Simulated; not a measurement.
**Charge state +1 of Ga_B in GaBO3 (R-3c)**

One charge state (+1) of a antisite in GaBO3 (R-3c), run in a cell of 80 host atoms with 1 B taken out and 1 Ga put in.

Method: plane-wave PAW DFT, PBEsol; relaxation and single points of a defect supercell at fixed charge in a uniform background.

## Step 1: The starting structure

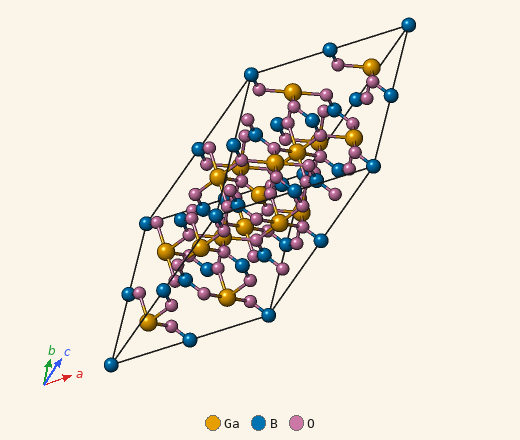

Start, viewed from a free direction; gallium orange, boron blue, oxygen pink. Bonds to atoms that aren't drawn are left out. Some periodic images of atoms are drawn too.

The cell holds 80 atoms: 17 Ga, 15 B and 48 O. Cell: a = 10.832 Å, b = 10.832 Å, c = 10.832 Å, α = 50.1°, β = 50.1°, γ = 50.1°. It derives from GaBO3 (space group R-3c). Nearest the centre at fractional (0.625, 0.625, 0.125): Ga63 at 0.00 Å, O46 at 1.38 Å, O25 at 1.38 Å, O77 at 1.38 Å, O70 at 2.86 Å, O68 at 2.86 Å, O69 at 2.86 Å, O49 at 2.86 Å. The cell carries charge +1.

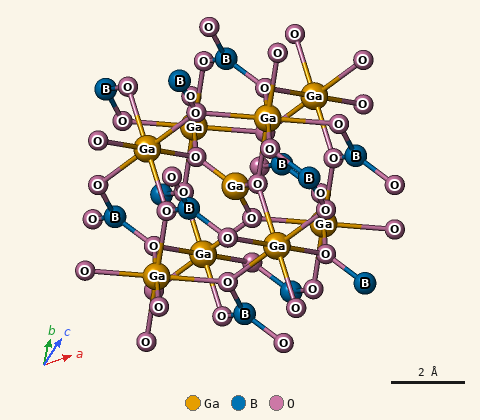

The atoms within 5 Å of the centre.

Screening for the image-charge correction: ε∞ = (3.90, 3.90, 3.48), ε0 = (10.39, 10.39, 11.08), from a response run on this crystal (DFPT, PBEsol) at that run's own cell.

The cell's shortest repeat is 9.2 Å.

The run is spin-polarised, with the moment locked to 1 μB.

## Step 2: Relaxing the atoms, PBEsol

Random displacements of about 0.05 Å break the site symmetry at the start, so that the relaxation can reach a distorted minimum if there is one. Forces are taken at one point at (¼, ¼, ¼). The cell holds 1 electron fewer than the neutral one, with a uniform background that keeps it neutral on the whole. The electron count is odd, so at least one spin is unpaired; this run locks the moment at 1 μB.

Contents of qp1_M1.relax/input.yaml:

```yaml
crystal:
  lattice:
    - [4.58490462, 2.64709591, 9.44984534]
    - [-4.58490462, 2.64709591, 9.44984534]
    - [0.0, -5.29419183, 9.44984534]
  atoms:
    - { symbol: Ga, position: [0.25, 0.25, 0.25] }
    - { symbol: Ga, position: [0.0, 0.0, 0.0] }
    - { symbol: B, position: [0.125, 0.125, 0.125] }
    - { symbol: B, position: [0.375, 0.375, 0.375] }
    - { symbol: O, position: [0.47446154, 0.27553846, 0.125] }
    - { symbol: O, position: [0.125, 0.47446154, 0.27553846] }
    - { symbol: O, position: [0.27553846, 0.125, 0.47446154] }
    - { symbol: O, position: [0.375, 0.02553846, 0.22446154] }
    - { symbol: O, position: [0.22446154, 0.375, 0.02553846] }
    - { symbol: O, position: [0.02553846, 0.22446154, 0.375] }
    - { symbol: Ga, position: [0.25, 0.25, 0.75] }
    - { symbol: Ga, position: [0.0, 0.0, 0.5] }
    - { symbol: B, position: [0.125, 0.125, 0.625] }
    - { symbol: B, position: [0.375, 0.375, 0.875] }
    - { symbol: O, position: [0.47446154, 0.27553846, 0.625] }
    - { symbol: O, position: [0.125, 0.47446154, 0.77553846] }
    - { symbol: O, position: [0.27553846, 0.125, 0.97446154] }
    - { symbol: O, position: [0.375, 0.02553846, 0.72446154] }
    - { symbol: O, position: [0.22446154, 0.375, 0.52553846] }
    - { symbol: O, position: [0.02553846, 0.22446154, 0.875] }
    - { symbol: Ga, position: [0.25, 0.75, 0.25] }
    - { symbol: Ga, position: [0.0, 0.5, 0.0] }
    - { symbol: B, position: [0.125, 0.625, 0.125] }
    - { symbol: B, position: [0.375, 0.875, 0.375] }
    - { symbol: O, position: [0.47446154, 0.77553846, 0.125] }
    - { symbol: O, position: [0.125, 0.97446154, 0.27553846] }
    - { symbol: O, position: [0.27553846, 0.625, 0.47446154] }
    - { symbol: O, position: [0.375, 0.52553846, 0.22446154] }
    - { symbol: O, position: [0.22446154, 0.875, 0.02553846] }
    - { symbol: O, position: [0.02553846, 0.72446154, 0.375] }
    - { symbol: Ga, position: [0.25, 0.75, 0.75] }
    - { symbol: Ga, position: [0.0, 0.5, 0.5] }
    - { symbol: B, position: [0.125, 0.625, 0.625] }
    - { symbol: B, position: [0.375, 0.875, 0.875] }
    - { symbol: O, position: [0.47446154, 0.77553846, 0.625] }
    - { symbol: O, position: [0.125, 0.97446154, 0.77553846] }
    - { symbol: O, position: [0.27553846, 0.625, 0.97446154] }
    - { symbol: O, position: [0.375, 0.52553846, 0.72446154] }
    - { symbol: O, position: [0.22446154, 0.875, 0.52553846] }
    - { symbol: O, position: [0.02553846, 0.72446154, 0.875] }
    - { symbol: Ga, position: [0.75, 0.25, 0.25] }
    - { symbol: Ga, position: [0.5, 0.0, 0.0] }
    - { symbol: B, position: [0.625, 0.125, 0.125] }
    - { symbol: B, position: [0.875, 0.375, 0.375] }
    - { symbol: O, position: [0.97446154, 0.27553846, 0.125] }
    - { symbol: O, position: [0.625, 0.47446154, 0.27553846] }
    - { symbol: O, position: [0.77553846, 0.125, 0.47446154] }
    - { symbol: O, position: [0.875, 0.02553846, 0.22446154] }
    - { symbol: O, position: [0.72446154, 0.375, 0.02553846] }
    - { symbol: O, position: [0.52553846, 0.22446154, 0.375] }
    - { symbol: Ga, position: [0.75, 0.25, 0.75] }
    - { symbol: Ga, position: [0.5, 0.0, 0.5] }
    - { symbol: B, position: [0.625, 0.125, 0.625] }
    - { symbol: B, position: [0.875, 0.375, 0.875] }
    - { symbol: O, position: [0.97446154, 0.27553846, 0.625] }
    - { symbol: O, position: [0.625, 0.47446154, 0.77553846] }
    - { symbol: O, position: [0.77553846, 0.125, 0.97446154] }
    - { symbol: O, position: [0.875, 0.02553846, 0.72446154] }
    - { symbol: O, position: [0.72446154, 0.375, 0.52553846] }
    - { symbol: O, position: [0.52553846, 0.22446154, 0.875] }
    - { symbol: Ga, position: [0.75, 0.75, 0.25] }
    - { symbol: Ga, position: [0.5, 0.5, 0.0] }
    - { symbol: Ga, position: [0.625, 0.625, 0.125] }
    - { symbol: B, position: [0.875, 0.875, 0.375] }
    - { symbol: O, position: [0.97446154, 0.77553846, 0.125] }
    - { symbol: O, position: [0.625, 0.97446154, 0.27553846] }
    - { symbol: O, position: [0.77553846, 0.625, 0.47446154] }
    - { symbol: O, position: [0.875, 0.52553846, 0.22446154] }
    - { symbol: O, position: [0.72446154, 0.875, 0.02553846] }
    - { symbol: O, position: [0.52553846, 0.72446154, 0.375] }
    - { symbol: Ga, position: [0.75, 0.75, 0.75] }
    - { symbol: Ga, position: [0.5, 0.5, 0.5] }
    - { symbol: B, position: [0.625, 0.625, 0.625] }
    - { symbol: B, position: [0.875, 0.875, 0.875] }
    - { symbol: O, position: [0.97446154, 0.77553846, 0.625] }
    - { symbol: O, position: [0.625, 0.97446154, 0.77553846] }
    - { symbol: O, position: [0.77553846, 0.625, 0.97446154] }
    - { symbol: O, position: [0.875, 0.52553846, 0.72446154] }
    - { symbol: O, position: [0.72446154, 0.875, 0.52553846] }
    - { symbol: O, position: [0.52553846, 0.72446154, 0.875] }
  host:
    repeats: [2, 2, 2]
    atoms:
      - { symbol: Ga, position: [0.5, 0.5, 0.5] }
      - { symbol: Ga, position: [0.0, 0.0, 0.0] }
      # ... 8 more atoms of the perfect host
total_charge: 1
basis:
  ecutwfc: 420
  xc_grid: 2
hamiltonian:
  xc: pbesol
kpoints:
  mp_grid: { grid: [1, 1, 1], shift: [0.25, 0.25, 0.25] }
magnetization:
  spin_polarized: true
  initial_magnetization: 1
  spin_locking: { lock_magnetization: hard }
scf:
  occupations: { method: fixed }
  max_iter: 100
output:
  forces: true
  charged_corrections:
    epsilon: [3.9, 3.9, 3.48]
    static_epsilon: [10.39, 10.39, 11.08]
    defect_position: [0.625, 0.625, 0.125]
relax:
  f_tol: 0.02
  max_steps: 80
  random_displacement: { amplitude: 0.05, seed: 7140 }
checkpoint:
  write: "../qp1_M1.relax.run"
  compress: false
  write_wavefunctions: true
  write_every: 100000
```

Run with:

```sh
$ dft run input.yaml --threads 4 --pin off --max-ram 7536MiB --backend cpu --events-out ev --progress --plain --runs-dir out
```

Numbers of over 12 decimals in the logs are rounded to 6 here.

Log:

```text
[... repeated set-up lines and file paths are left out, and long positions are rounded to six places ...]
Engine: dft, aarch64-unknown-linux-gnu
Pseudopotentials: kind: paw
Pseudopotential: Ga, paw, valence charge 13, recommended cutoff 420 eV (normal), Ga.paw
Pseudopotential: B, paw, valence charge 3, recommended cutoff 420 eV (normal), B.paw
Pseudopotential: O, paw, valence charge 6, recommended cutoff 420 eV (normal), O.paw
Functional definition: PBEsol
  exchange = pbesol_x
  correlation = pbesol_c
Crystal: 80 atoms, lattice volume = 688.139 Å³
Basis set: ecut = 420 eV, 13447 PW (Γ), exchange–correlation on 150×150×150 points (8 copies of the dense FFT grid, shifted against one another)
Bands: 357, of which v1, the nominal top of the filled ones, is band 277 counted from 1 (276 counted from 0)
Symmetry: 1 space group operations
k-points: 1
Non-local potential: Ga, projectors of the file, l = 0: 2, l = 1: 2, l = 2: 3, l = 3: 1
Non-local potential: B, projectors of the file, l = 0: 2, l = 1: 2, l = 2: 1
Non-local potential: O, projectors of the file, l = 0: 2, l = 1: 2, l = 2: 1
PAW form: soft (Blöchl's): semilocal exchange-correlation on the pseudo side does not see the compensation charge
PAW frozen core: Ga, regenerated for the run's functional, and the local potential with it (the file was generated under x = pbe(κ = 0.804, μ = 0.219515), c = pbe(β = 0.066725))
PAW frozen core: B, regenerated for the run's functional, and the local potential with it (the file was generated under x = pbe(κ = 0.804, μ = 0.219515), c = pbe(β = 0.066725))
PAW frozen core: O, regenerated for the run's functional, and the local potential with it (the file was generated under x = pbe(κ = 0.804, μ = 0.219515), c = pbe(β = 0.066725))
PAW one-centre angular grid: Ga, 590 points (default); XC on 64 Gauss nodes
PAW one-centre angular grid: B, 110 points (default); XC on 64 Gauss nodes
PAW one-centre angular grid: O, 110 points (default); XC on 64 Gauss nodes
Initial density: superposition of atomic densities (chi_scale 0.1, normalization cell, long waves kept (reshape's long-wave potential 0.37 eV rms))
Starting moments: Σ|m| = 1 μB on 80 of 80 sites
Initial wavefunctions: pseudopotential atomic-orbital guess
Functional: x = pbesol(κ = 0.804, μ = 0.123457), c = pbesol(β = 0.046)
SCF iter   1: F=—  HF=-92916.060007 eV  |F-HF|=—  |Δ(HF+E_count)|=         —  Δρ=7.00e-2 (↑6.80e-2 ↓7.00e-2)  dr2=7.98e1  dr2_m=3.31e-1  M=1.000 μB ∫|m|=1.034 μB  β_m=0.30  ethr=3.10e-3  ⟨swp⟩=5.0  Hψ=2304  notcnv=0  defer=156
preconditioner: auto → Resta (q_TF=auto, 2.631 Å⁻¹)  ε∞=3.9  [insulator: Δε(μ)=0.085 eV  Ē_g=19.611 eV  n_scr=210 (ndim 8)  ℏωp=33.3 eV  f_vac=0.000  ε∞_Penn≈3.9]
spin=Collinear: Resta preconditioning applied to the charge; magnetization (m = ρ↑ − ρ↓) channel mixes plain (no charge-response kernel on spin).
SCF iter   2: F=—  HF=-92898.093205 eV  |F-HF|=—  |Δ(HF+E_count)|=    1.80e1  Δρ=4.40e-2 (↑4.25e-2 ↓4.40e-2)  dr2=3.09e1  dr2_m=1.32e-1  M=1.000 μB ∫|m|=1.047 μB  β_m=0.49  ethr=3.10e-3  ⟨swp⟩=2.0  Hψ=1301  notcnv=0  defer=153
SCF iter   3: F=—  HF=-92889.374971 eV  |F-HF|=—  |Δ(HF+E_count)|=    8.72e0  Δρ=3.33e-2 (↑1.62e-2 ↓3.33e-2)  dr2=1.52e1  dr2_m=8.68e-1  M=1.000 μB ∫|m|=1.150 μB  β_m=0.45  ethr=3.10e-3  ⟨swp⟩=3.0  Hψ=1128  notcnv=0  defer=157
SCF iter   4: F=—  HF=-92887.212217 eV  |F-HF|=—  |Δ(HF+E_count)|=    2.16e0  Δρ=1.64e-2 (↑7.36e-3 ↓1.64e-2)  dr2=3.28e0  dr2_m=2.85e-1  M=1.000 μB ∫|m|=1.169 μB  β_m=0.54  ethr=2.76e-3  ⟨swp⟩=2.0  Hψ=1022  notcnv=0  defer=154
SCF iter   5: F=—  HF=-92886.952354 eV  |F-HF|=—  |Δ(HF+E_count)|=   2.60e-1  Δρ=1.21e-2 (↑5.74e-3 ↓1.21e-2)  dr2=2.41e0  dr2_m=1.16e-1  M=1.000 μB ∫|m|=1.111 μB  β_m=0.46  ethr=5.93e-4  ⟨swp⟩=2.5  Hψ=1211  notcnv=0  defer=157
SCF iter   6: F=—  HF=-92886.741684 eV  |F-HF|=—  |Δ(HF+E_count)|=   2.11e-1  Δρ=6.59e-3 (↑2.28e-3 ↓6.59e-3)  dr2=5.20e-1  dr2_m=6.85e-2  M=1.000 μB ∫|m|=1.132 μB  β_m=0.51  ethr=4.37e-4  ⟨swp⟩=2.0  Hψ=1162  notcnv=0  defer=157
SCF iter   7: F=—  HF=-92886.727566 eV  |F-HF|=—  |Δ(HF+E_count)|=   1.41e-2  Δρ=5.18e-3 (↑1.44e-3 ↓5.18e-3)  dr2=3.40e-1  dr2_m=4.22e-2  M=1.000 μB ∫|m|=1.126 μB  β_m=0.60  ethr=9.41e-5  ⟨swp⟩=2.0  Hψ=664  notcnv=0  defer=157
SCF iter   8: F=—  HF=-92886.738569 eV  |F-HF|=—  |Δ(HF+E_count)|=   1.10e-2  Δρ=1.04e-2 (↑6.42e-4 ↓1.04e-2)  dr2=1.22e0  dr2_m=1.70e-1  M=1.000 μB ∫|m|=1.135 μB  β_m=0.50  ethr=6.15e-5  ⟨swp⟩=2.5  Hψ=1028  notcnv=0  defer=157  recentre
SCF iter   9: F=—  HF=-92886.718258 eV  |F-HF|=—  |Δ(HF+E_count)|=   2.03e-2  Δρ=3.19e-3 (↑7.27e-4 ↓3.19e-3)  dr2=1.26e-1  dr2_m=1.64e-2  M=1.000 μB ∫|m|=1.119 μB  β_m=0.47  ethr=6.15e-5  ⟨swp⟩=2.0  Hψ=657  notcnv=0  defer=157
SCF iter  10: F=—  HF=-92886.711386 eV  |F-HF|=—  |Δ(HF+E_count)|=   6.87e-3  Δρ=9.77e-4 (↑3.50e-4 ↓9.77e-4)  dr2=8.54e-3  dr2_m=1.67e-3  M=1.000 μB ∫|m|=1.111 μB  β_m=0.46  ethr=2.29e-5  ⟨swp⟩=2.5  Hψ=622  notcnv=0  defer=157
SCF iter  11: F=—  HF=-92886.712511 eV  |F-HF|=—  |Δ(HF+E_count)|=   1.13e-3  Δρ=2.43e-3 (↑2.43e-4 ↓2.43e-3)  dr2=5.79e-2  dr2_m=9.23e-3  M=1.000 μB ∫|m|=1.112 μB  β_m=0.46  ethr=1.54e-6  ⟨swp⟩=2.0  Hψ=906  notcnv=0  defer=157
[...]
relax step   5: F+E_penalty+E_count = -92902.07679982 eV  Δ(F+E_penalty+E_count) = -2.597e-1 eV  max|allowed force component| = 5.133e-1 eV/Å  Δτ_max = 0.2000 Å  (18 SCF iters, dr2 threshold 3.66e-5 eV, accepted)
relax step   6: F+E_penalty+E_count = -92902.17087230 eV  Δ(F+E_penalty+E_count) = -9.407e-2 eV  max|allowed force component| = 3.638e-1 eV/Å  Δτ_max = 0.2000 Å  (37 SCF iters, dr2 threshold 1.65e-5 eV, accepted)
relax step   7: F+E_penalty+E_count = -92902.18439018 eV  Δ(F+E_penalty+E_count) = -1.352e-2 eV  max|allowed force component| = 1.051e-1 eV/Å  Δτ_max = 0.0398 Å  (21 SCF iters, dr2 threshold 5.95e-5 eV, accepted)
relax step   8: F+E_penalty+E_count = -92902.18860094 eV  Δ(F+E_penalty+E_count) = -4.211e-3 eV  max|allowed force component| = 6.110e-2 eV/Å  Δτ_max = 0.0194 Å  (18 SCF iters, dr2 threshold 9.22e-7 eV, accepted)
relax step   9: F+E_penalty+E_count = -92902.18721713 eV  Δ(F+E_penalty+E_count) = +1.384e-3 eV  max|allowed force component| = 7.864e-2 eV/Å  Δτ_max = 0.0138 Å  (16 SCF iters, rejected (line search))
[...]
relax step  10: F+E_penalty+E_count = -92902.19098820 eV  Δ(F+E_penalty+E_count) = -2.387e-3 eV  max|allowed force component| = 1.089e-2 eV/Å  Δτ_max = 0.0068 Å  (15 SCF iters, accepted)
NSCF: frozen V_eff on 1 k-points
the band table was solved once a step of the walk had ended and its energy, with any forces and stress, was formed, with the checks that follow a solve (2934 applications of the Hamiltonian). They found nothing against the state; [...]
SCF converged after 15 iterations
Stability checked in part: among states of this total moment the steps that led to this state did not find it unstable. No probe was made; neither looks for a lower state of another moment (fixed_total_moment; see scf.lower_state_search)
Magnetization: 1.0000 μB (277.0000 up, 276.0000 down)
Absolute magnetization: 1.1242 μB (∫|ρ↑−ρ↓|, with the PAW one-centre terms)
Spin contamination: 0.0013 ħ² per cell (⟨S²⟩ above its minimum at these occupations)
Per-site moments (μB) at R_I (Å): [(-5.7053575936581627e-5, 0.812025), (0.000122325, 0.813890), (-0.000891578, 0.566082), [... 77 left out ...]
Free energy (F): -92902.190988 eV
Harris-Foulkes:  -92902.190988 eV  (|F-HF|=2.21e-9)
Internal energy: -92902.190988 eV  (E = F + TS)
E sigma→0 (E₀):  -92902.190988 eV
Fermi energy:    7.959817 (↑ 7.841504, ↓ 7.959817) eV
--- Per-component energies (eV) ---
  E_band       = -498.141095
  E_kinetic    = 11165.970928
  E_local      = -45968.770675  (includes V_loc(G=0)·N_el)
  E_nonlocal   = 9913.466724
  E_hartree    = 19743.648705
  E_xc         = -5090.209155
  E_vxc        = -5989.745596  (∫ρ·V_xc dr)
  E_paw        = -41808.224045  (= ΣΔE_a)
  E_vpaw       = -9106.476611  (= ΣTr[D̂ρ^β])
  E_aug_tail   = 0.118622  (compensation charges beyond the density's cutoff)
  E_ewald      = -40874.777198
  E_core_change = 16.585107  (= ΣΔE_core)
  E_smearing   = -0.000000  (= −TS)
  E_closure    = 0.000000  (closes the sum)
  E_deformation_potential = 17.319082  (in the stress; not in F)
  Σ components = -92902.190988   (vs F -92902.190988, Δ=0.00e0)
--- Forces (eV/Å), atoms counted from 1 ---
  atom   1  Ga    -0.00423098    -0.00038746     0.00874686
  atom   2  Ga     0.00089025    -0.00079032    -0.00313745
  [... 22 atoms left out ...]
  atom  25  O     -0.00727618     0.00514496     0.00732193
  [... 2 atoms left out ...]
  atom  28  O      0.00556567    -0.00189826     0.00580248
  [... 17 atoms left out ...]
  atom  46  O     -0.00264513    -0.00322155     0.00778072
  [... 2 atoms left out ...]
  atom  49  O      0.00382513    -0.00008862     0.00432624
  [... 13 atoms left out ...]
  atom  63  Ga    -0.00205041     0.00622350    -0.00326536
  [... 4 atoms left out ...]
  atom  68  O      0.00016062     0.00018450    -0.00662024
  atom  69  O      0.00126137     0.00008062    -0.00219900
  atom  70  O     -0.00105630    -0.00350343    -0.00851854
  [... 6 atoms left out ...]
  atom  77  O      0.00556985    -0.00901111    -0.00556119
  [... 2 atoms left out ...]
  atom  80  O     -0.00068426     0.00038044     0.00587266
  max |Σ_I F_I| component: 1.04e-5 eV/Å
--- Charged-cell corrections in eV (Makov–Payne, q = +1.000 e, ε = [10.390, 10.390, 11.080]) ---
  F (periodic)     = -92902.190988  (uncorrected; the corrections below are reported, never added to it)
  E_corr1          = +0.220341  (monopole, q²α_M/2ε̄L, of the cell on which ε is isotropic)
  F Makov-Payne    = -92901.970647  (F + E_corr1; no measured alignment; for a localised charge, not one spread in a band: unchecked)
  no potential alignment in this run, which stands beside a crystal: run the host's input off dft write-host-input, and read the two finished runs by dft place-levels (neither reads a slab, a wire or a sheet, whose cell leaves a vacuum)
--- Band table (eV) ---
  k-point 0 ↑: bands = ["-12.1707", "-11.8146", "-11.3634", "-11.3029", [... 349 left out ...] "20.6720", "20.7513", "20.7778", "20.8560"]
  k-point 0 ↓: bands = ["-12.1555", "-11.7967", "-11.3568", "-11.2841", [... 349 left out ...] "20.6861", "20.7613", "20.7874", "20.8639"]
--- Relaxed structure (10 steps of the walk, 9 accepted, 0 SCFs on fresh bases) ---
  F+E_penalty+E_count = -92902.19098820 eV   max|allowed force component| = 1.089e-2 eV/Å
  atoms:
    - { symbol: Ga, position: [0.248060, 0.251082, 0.250094] }
    - { symbol: Ga, position: [-0.000473, 0.001711, -0.003438] }
    [... 22 atoms left out ...]
    - { symbol: O, position: [0.440292, 0.801592, 0.134697] }
    [... 2 atoms left out ...]
    - { symbol: O, position: [0.386549, 0.528274, 0.220489] }
    [... 17 atoms left out ...]
    - { symbol: O, position: [0.632269, 0.441731, 0.301615] }
    [... 2 atoms left out ...]
    - { symbol: O, position: [0.720218, 0.387990, 0.027257] }
    [... 13 atoms left out ...]
    - { symbol: Ga, position: [0.594342, 0.598634, 0.099031] }
    [... 4 atoms left out ...]
    - { symbol: O, position: [0.873181, 0.527445, 0.224090] }
    - { symbol: O, position: [0.724368, 0.875711, 0.026116] }
    - { symbol: O, position: [0.525927, 0.725660, 0.373465] }
    [... 6 atoms left out ...]
    - { symbol: O, position: [0.798149, 0.632794, 0.943596] }
    [... 2 atoms left out ...]
    - { symbol: O, position: [0.526466, 0.721276, 0.887589] }
```

Run time: 7.1 min. Hardware: 4 threads of Arm Neoverse V2, shared host; peak memory 3 GiB; 28 min of CPU time.

The steps of the relaxation:

```
step  energy less that of the first step (eV)  largest force component (eV/Å)
   1                                   0.0000                         37.5403
   2                                 -11.7205                         10.9995
   3                                 -14.2350                          4.7431
   4                                 -15.1055                          0.7656
   5                                 -15.3651                          0.5133
   6                                 -15.4592                          0.3638
   7                                 -15.4727                          0.1051
   8                                 -15.4769                          0.0611
   9                                 -15.4756                          0.0786
  10                                 -15.4793                          0.0109
```

Relaxation step 9 was tried and not accepted.

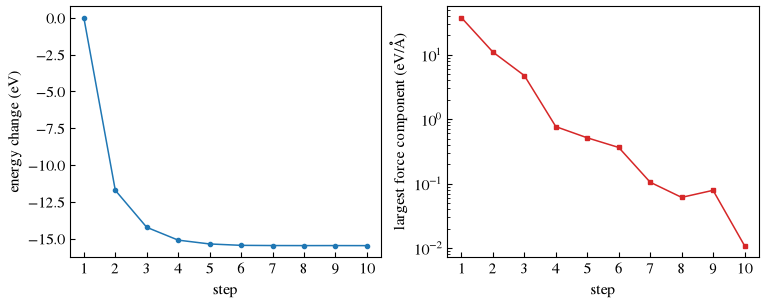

Energy and largest force along the relaxation.

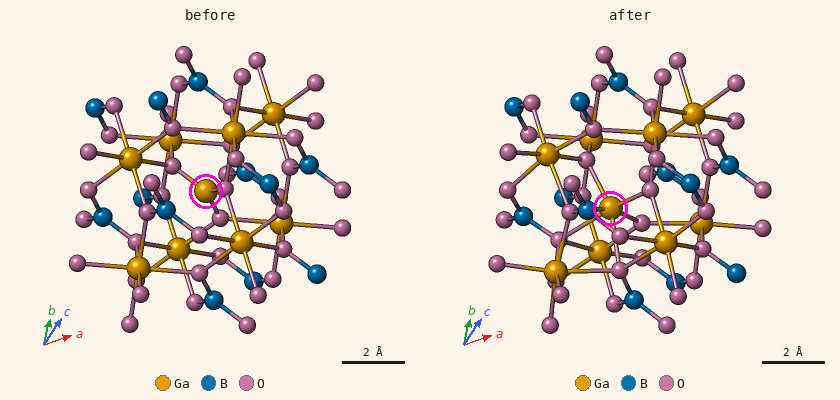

Before and after: the atoms that start within 5 Å of the centre. Ga63, which moves most, is ringed if it is among them.

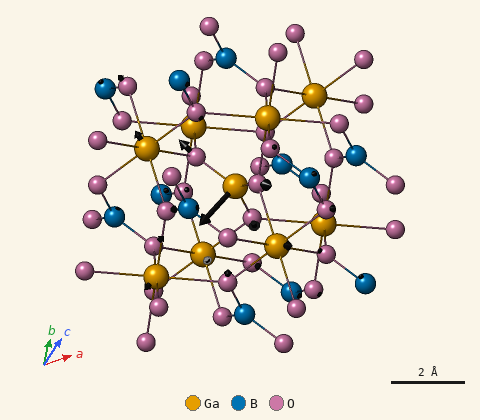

Displacements in the relaxation from the typed sites near the centre, exaggerated, the mean shift taken out; the longest in the cell stands for 0.78 Å.

The atoms that moved most (Å, from the sites as typed, ahead of the random displacement, the mean shift of all atoms taken out):

```csv
atom,dx,dy,dz,length
Ga63,-0.015,-0.013,-0.784,0.785
O25,-0.271,-0.073,0.015,0.281
O46,0.188,-0.205,0.006,0.279
O77,0.073,0.244,-0.004,0.255
Ga21,-0.172,-0.048,0.049,0.185
Ga41,0.121,-0.112,0.043,0.171
Ga71,0.051,0.150,0.032,0.162
Ga62,0.000,0.001,-0.136,0.136
```

The largest force component ends at 0.0109 eV/Å, within the tolerance of 0.02 eV/Å. The energy fell by 15.48 eV, counted from the randomly displaced start.

Neighbours of Ga63 at the end:

| atom | distance (Å) |
| --- | --- |
| O25 | 1.823 |
| O77 | 1.823 |
| O46 | 1.830 |
| O28 | 2.119 |
| O80 | 2.134 |
| O49 | 2.143 |
| Ga21 | 2.822 |
| Ga71 | 2.835 |
| Ga41 | 2.837 |

[end of part 1 of 2]

[Logs are printed without paths, hosts, clocks, repeated set-up lines and the standing remarks that a program may print on its own settings, such as how far it seeks lower states.]

[Hosts, paths, dates, database ids (printed as entryN), source tags and the programs' standing remarks are cut or masked in the printed files.]

[A defect's name tells the site on which it was built; relaxed atoms can leave that site.]

[For some hosts the program warned that the k-mesh of the response run may be too coarse for force constants and the static dielectric constant; such warnings are not shown here.]
